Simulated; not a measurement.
# Mo$_{2}$Si$_{4}$C: geometry relaxation (part 1 of 2)

Mo$_{2}$Si$_{4}$C (slab, 7 atoms in the cell), computed with DFT PBE, scalar-relativistic, plane waves, PAW, PAW set soft_1, no spin polarisation.

The structure derives from an entry of the Crystallography Open Database. The input holds or restrains some coordinates. Forces given for the steps count only the free coordinates. Figures and captions count atoms from 1; the log counts them from 0 in places.

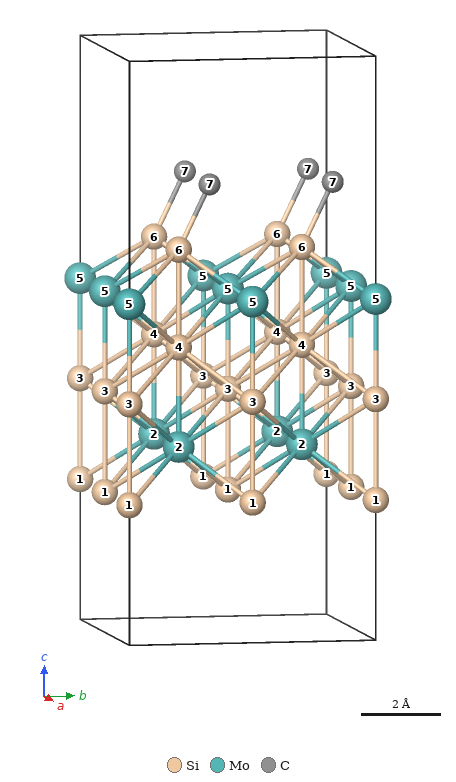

The structure as given in the input (ball-and-stick view of the 2 × 2 repeat of the cell, with the vacuum cut short, seen slightly off an axis; atoms are numbered from 1 in the order of the input). An atom can appear more than once, as a periodic image. Near neighbours in the periodic cell (some may lie outside the picture): Si has 4 Mo at 2.62 Å and 1 Si at 2.60 Å; Mo has 9 Si at 2.56 to 2.63 Å; Si has 5 Mo at 2.56 to 2.63 Å and 5 Si at 2.52 to 2.60 Å; Si has 1 C at 1.85 Å, 4 Mo at 2.57 Å and 1 Si at 2.52 Å; C has 1 Si at 1.85 Å.

Input file:
```yaml
crystal:
  lattice:
    - [3.2169717285, 0.0, 0.0]
    - [0.0, 3.2169717285, 0.0]
    - [0.0, 0.0, 21.8787970046]
  atoms:
    - { symbol: Si, position: [0.0, 0.0, 0.1828254085] }
    - { symbol: Mo, position: [0.5, 0.5, 0.2421667772] }
    - { symbol: Si, position: [0.0, 0.0, 0.301508146] }
    - { symbol: Si, position: [0.5, 0.5, 0.3593659936] }
    - { symbol: Mo, position: [0.0, 0.0, 0.4192862006] }
    - { symbol: Si, position: [0.5, 0.5, 0.4743769505] }
    - { symbol: C, position: [0.5, 0.75, 0.5503504971] }
basis:
  ecutwfc: 420
kpoints:
  mp_grid: { grid: [8, 8, 1] }
hamiltonian:
  xc: pbe
  pseudopotentials: { kind: paw, paw: { folder: soft_1 } }
scf:
  occupations: { method: gaussian, width: 0.1 }
output:
  forces: true
  eigenvalues: true
relax:
  adjacent_minimum: "off"
  f_tol: 0.025
  max_steps: 16
  constraints: [{ sites: [0, 1, 2, 3, 4, 5] }, { sites: [6], fix: xy }]
efield:
  axis: 3
  dipole_correction: true
  ramp_width: 0.04
```

Launched with:
```bash
dft run input.yaml --threads 1 --pin off --max-ram 3072MiB --backend cpu --events-out ev --progress --plain --runs-dir out
```

The program's output:
```
Engine: dft, x86_64-unknown-linux-gnu
Pseudopotentials: kind: paw
Pseudopotential: Si, paw, valence charge 4, recommended cutoff 420 eV (normal), [file]
Pseudopotential: Mo, paw, valence charge 14, recommended cutoff 420 eV (normal), [file]
Pseudopotential: C, paw, valence charge 4, recommended cutoff 420 eV (normal), [file]
Functional definition: PBE
  parameter kappa = 0.804
  parameter beta = 0.06672455060314922
  exchange = pbe_x(kappa = kappa, mu = beta*pi^2/3)
  correlation = pbe_c(beta = beta)
Crystal: 7 atoms, lattice volume = 226.422 Å³
Basis set: ecut = 420 eV, 4441 PW (Γ), exchange–correlation on 48×48×300 points (8 copies of the dense FFT grid, shifted against one another)
Bands: 31, of which v1, the nominal top of the filled ones, is band 24 counted from 1 (23 counted from 0)
Symmetry: 2 space group operations
Space group: Pm (ITA 6), of the structure as read, at distance tolerance 6.1e-5 Å
k-points: 25 of 64 (time reversal used)
Non-local potential: Si, projectors of the file, l = 0: 2, l = 1: 2, l = 2: 1
Non-local potential: Mo, projectors of the file, l = 0: 3, l = 1: 2, l = 2: 2, l = 3: 1
Non-local potential: C, projectors of the file, l = 0: 2, l = 1: 2, l = 2: 1
PAW form: soft (Blöchl's): semilocal exchange-correlation on the pseudo side does not see the compensation charge
PAW one-centre angular grid: Si, 110 points (default); XC on 64 Gauss nodes
PAW one-centre angular grid: Mo, 590 points (default); XC on 64 Gauss nodes
PAW one-centre angular grid: C, 110 points (default); XC on 64 Gauss nodes
Initial density: superposition of atomic densities (neutral atoms: chi_scale 0, normalization atom)
Initial wavefunctions: pseudopotential atomic-orbital guess
Functional: x = pbe(κ = 0.804, μ = 0.2195149727645171), c = pbe(β = 0.06672455060314922)
SCF iter   1: F=—  HF=-12704.542198 eV  |F-HF|=—  |Δ(HF+E_count)|=         —  Δρ=5.69e-2  dr2=2.37e1  ethr=3.10e-3  p=-0.000 e·Å  D=-8.11e-7 V/Å  ΔV_dip=0.00 eV  dr2_dipole=1.04e1  V_vac-E_F(+/−)=6.90/6.90 eV  ⟨swp⟩=11.2  Hψ=5167  notcnv=0
efield: sawtooth ramp at fractional position 0.8466 (placed from the atoms, in the widest stretch of the axis that holds none; the zero of the levels goes with the place), width 0.0400; the density the first Hamiltonian is built on has a dipole p = -0.000 e·Å; the dipole correction subtracts the counter field D = -8.11e-7 V/Å, which shifts the + side's vacuum level by +0.00 eV against the − side's; the planar-averaged density in the ramp window peaks in size at 2.4e-6 e/Å³
preconditioner: auto → LDOS  [metal: Δε(μ)=0.036 eV  Ē_g=6.718 eV  σ=0.100 eV  W_gap=0.20  n_scr=34 (ndim 8)  ℏωp=14.0 eV  f_vac=0.481  D(μ)=5.42/eV (n_scr^D=34)  β→1.0]
SCF iter   2: F=—  HF=-12702.495228 eV  |F-HF|=—  |Δ(HF+E_count)|=    2.05e0  Δρ=3.25e-2  dr2=3.85e0  ethr=3.10e-3  p=-0.137 e·Å  D=-1.10e-1 V/Å  ΔV_dip=2.40 eV  dr2_dipole=4.30e-2  V_vac-E_F(+/−)=7.33/4.93 eV  ⟨swp⟩=3.9  Hψ=2094  notcnv=0  defer=37
SCF iter   3: F=—  HF=-12702.144107 eV  |F-HF|=—  |Δ(HF+E_count)|=   3.51e-1  Δρ=1.61e-2  dr2=2.63e0  ethr=3.10e-3  p=-0.122 e·Å  D=-9.72e-2 V/Å  ΔV_dip=2.13 eV  dr2_dipole=2.31e-1  V_vac-E_F(+/−)=6.95/4.82 eV  ⟨swp⟩=3.1  Hψ=1819  notcnv=0  defer=38
SCF iter   4: F=—  HF=-12701.942793 eV  |F-HF|=—  |Δ(HF+E_count)|=   2.01e-1  Δρ=3.11e-3  dr2=4.57e-2  ethr=3.10e-3  p=-0.141 e·Å  D=-1.12e-1 V/Å  ΔV_dip=2.46 eV  dr2_dipole=1.81e-2  V_vac-E_F(+/−)=7.15/4.69 eV  ⟨swp⟩=2.6  Hψ=1306  notcnv=0  defer=39
SCF iter   5: F=—  HF=-12701.942774 eV  |F-HF|=—  |Δ(HF+E_count)|=   1.95e-5  Δρ=1.19e-3  dr2=1.58e-2  ethr=9.53e-5  p=-0.139 e·Å  D=-1.11e-1 V/Å  ΔV_dip=2.44 eV  dr2_dipole=7.17e-3  V_vac-E_F(+/−)=7.09/4.66 eV  ⟨swp⟩=2.2  Hψ=1341  notcnv=0  defer=37
SCF iter   6: F=—  HF=-12701.942621 eV  |F-HF|=—  |Δ(HF+E_count)|=   1.52e-4  Δρ=3.60e-4  dr2=5.69e-4  ethr=3.29e-5  p=-0.144 e·Å  D=-1.15e-1 V/Å  ΔV_dip=2.52 eV  dr2_dipole=1.31e-4  V_vac-E_F(+/−)=7.12/4.60 eV  ⟨swp⟩=1.2  Hψ=808  notcnv=0  defer=37
SCF iter   7: F=—  HF=-12701.942821 eV  |F-HF|=—  |Δ(HF+E_count)|=   2.00e-4  Δρ=1.14e-4  dr2=1.04e-4  ethr=1.18e-6  p=-0.145 e·Å  D=-1.16e-1 V/Å  ΔV_dip=2.54 eV  dr2_dipole=3.45e-5  V_vac-E_F(+/−)=7.12/4.58 eV  ⟨swp⟩=2.5  Hψ=1353  notcnv=0  defer=37
SCF iter   8: F=—  HF=-12701.942835 eV  |F-HF|=—  |Δ(HF+E_count)|=   1.41e-5  Δρ=6.22e-5  dr2=1.60e-5  ethr=2.16e-7  p=-0.145 e·Å  D=-1.16e-1 V/Å  ΔV_dip=2.54 eV  dr2_dipole=1.21e-10  V_vac-E_F(+/−)=7.13/4.58 eV  ⟨swp⟩=2.8  Hψ=1444  notcnv=0  defer=37
SCF iter   9: F=-12701.942831 eV  HF=-12701.942831 eV  |F-HF|=3.81e-7  |Δ(HF+E_count)|=   3.76e-6  Δρ=1.30e-5  dr2=7.83e-7  ethr=3.26e-8  p=-0.145 e·Å  D=-1.16e-1 V/Å  ΔV_dip=2.54 eV  dr2_dipole=2.01e-7  V_vac-E_F(+/−)=7.13/4.58 eV  ⟨swp⟩=16.2  Hψ=4604  notcnv=0
SCF 1 converged in 9 iterations: F = -12701.942831 eV  dr2 = 7.83e-7
  greatest PAW one-centre occupation: 0.999 electrons in one spin orbital (limit 2), on the Mo atom at site 4 (counted from 0), in its partial waves of l = 0
relax step   1: F+E_penalty+E_count = -12701.94283086 eV  Δ(F+E_penalty+E_count) = +0.000e0 eV  max|allowed force component| = 6.199e-1 eV/Å  Δτ_max = 0.0000 Å  (9 SCF iters, dr2 threshold 1.56e-5 eV, accepted)
Initial density: handed on by an earlier stage of this run
Initial wavefunctions: those handed on with the density
iter 1 solved again at ethr=9.12e-5 eV; its pass at ethr=3.10e-3 eV (dr2=4.38e-2 eV) is discarded
SCF iter   1: F=—  HF=-12701.954699 eV  |F-HF|=—  |Δ(HF+E_count)|=         —  Δρ=2.06e-3  dr2=4.37e-2  ethr=9.12e-5  p=-0.145 e·Å  D=-1.16e-1 V/Å  ΔV_dip=2.54 eV  dr2_dipole=1.79e-2  V_vac-E_F(+/−)=7.14/4.59 eV  ⟨swp⟩=1.0  Hψ=2150  notcnv=0  defer=9
efield: sawtooth ramp at fractional position 0.8466 (handed on by an earlier solve), width 0.0400; the density the first Hamiltonian is built on has a dipole p = -0.145 e·Å; the dipole correction subtracts the counter field D = -1.16e-1 V/Å, which shifts the + side's vacuum level by +2.54 eV against the − side's; the planar-averaged density in the ramp window peaks in size at 2.0e-6 e/Å³
preconditioner: auto → LDOS  [metal: Δε(μ)=0.057 eV  Ē_g=6.296 eV  σ=0.100 eV  W_gap=0.30  n_scr=34 (ndim 8)  ℏωp=14.0 eV  f_vac=0.491  D(μ)=3.63/eV (n_scr^D=10)  β→1.0]
SCF iter   2: F=—  HF=-12701.953318 eV  |F-HF|=—  |Δ(HF+E_count)|=   1.38e-3  Δρ=9.96e-4  dr2=7.44e-3  ethr=9.10e-5  p=-0.148 e·Å  D=-1.18e-1 V/Å  ΔV_dip=2.58 eV  dr2_dipole=1.05e-3  V_vac-E_F(+/−)=7.17/4.58 eV  ⟨swp⟩=2.0  Hψ=780  notcnv=0  defer=9
SCF iter   3: F=—  HF=-12701.952847 eV  |F-HF|=—  |Δ(HF+E_count)|=   4.71e-4  Δρ=2.27e-4  dr2=3.97e-4  ethr=1.55e-5  p=-0.147 e·Å  D=-1.18e-1 V/Å  ΔV_dip=2.57 eV  dr2_dipole=8.51e-5  V_vac-E_F(+/−)=7.15/4.58 eV  ⟨swp⟩=2.7  Hψ=1110  notcnv=0  defer=9
SCF iter   4: F=—  HF=-12701.952820 eV  |F-HF|=—  |Δ(HF+E_count)|=   2.78e-5  Δρ=4.90e-5  dr2=2.45e-5  ethr=8.27e-7  p=-0.147 e·Å  D=-1.17e-1 V/Å  ΔV_dip=2.57 eV  dr2_dipole=6.36e-6  V_vac-E_F(+/−)=7.15/4.58 eV  ⟨swp⟩=2.2  Hψ=857  notcnv=0  defer=9
SCF iter   5: F=-12701.952822 eV  HF=-12701.952822 eV  |F-HF|=1.74e-8  |Δ(HF+E_count)|=   2.39e-6  Δρ=1.16e-5  dr2=4.05e-7  ethr=5.00e-8  p=-0.147 e·Å  D=-1.17e-1 V/Å  ΔV_dip=2.57 eV  dr2_dipole=2.07e-8  V_vac-E_F(+/−)=7.15/4.58 eV  ⟨swp⟩=11.8  Hψ=3975  notcnv=0
SCF 2 converged in 5 iterations: F = -12701.952822 eV  dr2 = 4.05e-7
relax step   2: F+E_penalty+E_count = -12701.95282194 eV  Δ(F+E_penalty+E_count) = -9.991e-3 eV  max|allowed force component| = 3.472e-1 eV/Å  Δτ_max = 0.0206 Å  (5 SCF iters, dr2 threshold 2.40e-5 eV, accepted)
SCF iter   1: F=—  HF=-12701.960089 eV  |F-HF|=—  |Δ(HF+E_count)|=         —  Δρ=2.70e-3  dr2=7.56e-2  ethr=1.38e-3  p=-0.147 e·Å  D=-1.17e-1 V/Å  ΔV_dip=2.57 eV  dr2_dipole=3.09e-2  V_vac-E_F(+/−)=7.16/4.59 eV  ⟨swp⟩=1.8  Hψ=1225  notcnv=0  defer=12
efield: sawtooth ramp at fractional position 0.8466 (handed on by an earlier solve), width 0.0400; the density the first Hamiltonian is built on has a dipole p = -0.147 e·Å; the dipole correction subtracts the counter field D = -1.17e-1 V/Å, which shifts the + side's vacuum level by +2.57 eV against the − side's; the planar-averaged density in the ramp window peaks in size at 2.0e-6 e/Å³
preconditioner: auto → LDOS  [metal: Δε(μ)=0.070 eV  Ē_g=6.308 eV  σ=0.100 eV  W_gap=0.35  n_scr=34 (ndim 8)  ℏωp=14.0 eV  f_vac=0.492  D(μ)=3.77/eV (n_scr^D=12)  β→1.0]
SCF iter   2: F=—  HF=-12701.957608 eV  |F-HF|=—  |Δ(HF+E_count)|=   2.48e-3  Δρ=1.16e-3  dr2=7.38e-3  ethr=1.57e-4  p=-0.149 e·Å  D=-1.19e-1 V/Å  ΔV_dip=2.61 eV  dr2_dipole=5.11e-4  V_vac-E_F(+/−)=7.19/4.58 eV  ⟨swp⟩=1.7  Hψ=997  notcnv=0  defer=21
SCF iter   3: F=—  HF=-12701.957005 eV  |F-HF|=—  |Δ(HF+E_count)|=   6.03e-4  Δρ=2.48e-4  dr2=3.58e-4  ethr=1.54e-5  p=-0.149 e·Å  D=-1.19e-1 V/Å  ΔV_dip=2.61 eV  dr2_dipole=5.58e-5  V_vac-E_F(+/−)=7.19/4.58 eV  ⟨swp⟩=2.1  Hψ=1113  notcnv=0  defer=21
SCF iter   4: F=—  HF=-12701.956982 eV  |F-HF|=—  |Δ(HF+E_count)|=   2.29e-5  Δρ=6.28e-5  dr2=3.19e-5  ethr=7.45e-7  p=-0.149 e·Å  D=-1.19e-1 V/Å  ΔV_dip=2.60 eV  dr2_dipole=6.40e-6  V_vac-E_F(+/−)=7.19/4.58 eV  ⟨swp⟩=2.0  Hψ=796  notcnv=0  defer=21
SCF iter   5: F=-12701.956984 eV  HF=-12701.956984 eV  |F-HF|=4.44e-7  |Δ(HF+E_count)|=   2.02e-6  Δρ=1.74e-5  dr2=1.43e-6  ethr=1.57e-8  p=-0.149 e·Å  D=-1.19e-1 V/Å  ΔV_dip=2.60 eV  dr2_dipole=1.33e-7  V_vac-E_F(+/−)=7.19/4.58 eV  ⟨swp⟩=13.1  Hψ=4397  notcnv=0
SCF 3 converged in 5 iterations: F = -12701.956984 eV  dr2 = 1.43e-6
relax step   3: F+E_penalty+E_count = -12701.95698374 eV  Δ(F+E_penalty+E_count) = -4.162e-3 eV  max|allowed force component| = 2.482e-2 eV/Å  Δτ_max = 0.0254 Å  (5 SCF iters, dr2 threshold 7.53e-6 eV, accepted)
iter 1 solved again at ethr=2.96e-9 eV; its pass at ethr=3.10e-3 eV (dr2=1.42e-6 eV) is discarded
SCF iter   1: F=—  HF=-12701.956950 eV  |F-HF|=—  |Δ(HF+E_count)|=         —  Δρ=1.73e-5  dr2=1.42e-6  ethr=2.96e-9  p=-0.149 e·Å  D=-1.19e-1 V/Å  ΔV_dip=2.60 eV  dr2_dipole=1.47e-7  V_vac-E_F(+/−)=7.19/4.58 eV  ⟨swp⟩=1.0  Hψ=2150  notcnv=0
efield: sawtooth ramp at fractional position 0.8466 (handed on by an earlier solve), width 0.0400; the density the first Hamiltonian is built on has a dipole p = -0.149 e·Å; the dipole correction subtracts the counter field D = -1.19e-1 V/Å, which shifts the + side's vacuum level by +2.60 eV against the − side's; the planar-averaged density in the ramp window peaks in size at 2.0e-6 e/Å³
preconditioner: auto → LDOS  [insulator: Δε(μ)=0.109 eV  Ē_g=6.311 eV  σ=0.100 eV  W_gap=0.50  n_scr=34 (ndim 8)  ℏωp=14.0 eV  f_vac=0.492  D(μ)=3.04/eV (n_scr^D=10)  ε∞_Penn≈5.9  β→1.0]
SCF iter   2: F=—  HF=-12701.956985 eV  |F-HF|=—  |Δ(HF+E_count)|=   3.47e-5  Δρ=1.66e-5  dr2=1.55e-6  ethr=2.96e-9  p=-0.149 e·Å  D=-1.19e-1 V/Å  ΔV_dip=2.60 eV  dr2_dipole=1.14e-7  V_vac-E_F(+/−)=7.19/4.58 eV  ⟨swp⟩=2.0  Hψ=1293  notcnv=0
SCF iter   3: F=-12701.956985 eV  HF=-12701.956985 eV  |F-HF|=1.85e-8  |Δ(HF+E_count)|=   1.92e-7  Δρ=2.68e-6  dr2=4.01e-8  ethr=2.08e-10  p=-0.149 e·Å  D=-1.19e-1 V/Å  ΔV_dip=2.60 eV  dr2_dipole=1.65e-11  V_vac-E_F(+/−)=7.19/4.58 eV  ⟨swp⟩=5.7  Hψ=4024  notcnv=0
SCF 4 converged in 3 iterations: F = -12701.956985 eV  dr2 = 4.01e-8
relax step   4: F+E_penalty+E_count = -12701.95698480 eV  Δ(F+E_penalty+E_count) = -1.054e-6 eV  max|allowed force component| = 2.557e-2 eV/Å  Δτ_max = 0.0000 Å  (3 SCF iters, accepted)
```

Run time: the PBE relaxation behind this (7 atoms in its input) took 40 s (wall time) on one thread of Intel Xeon 6975P-C (Granite Rapids), with a peak memory of 0.55 GiB. The host was shared with other jobs. The program was a development build.
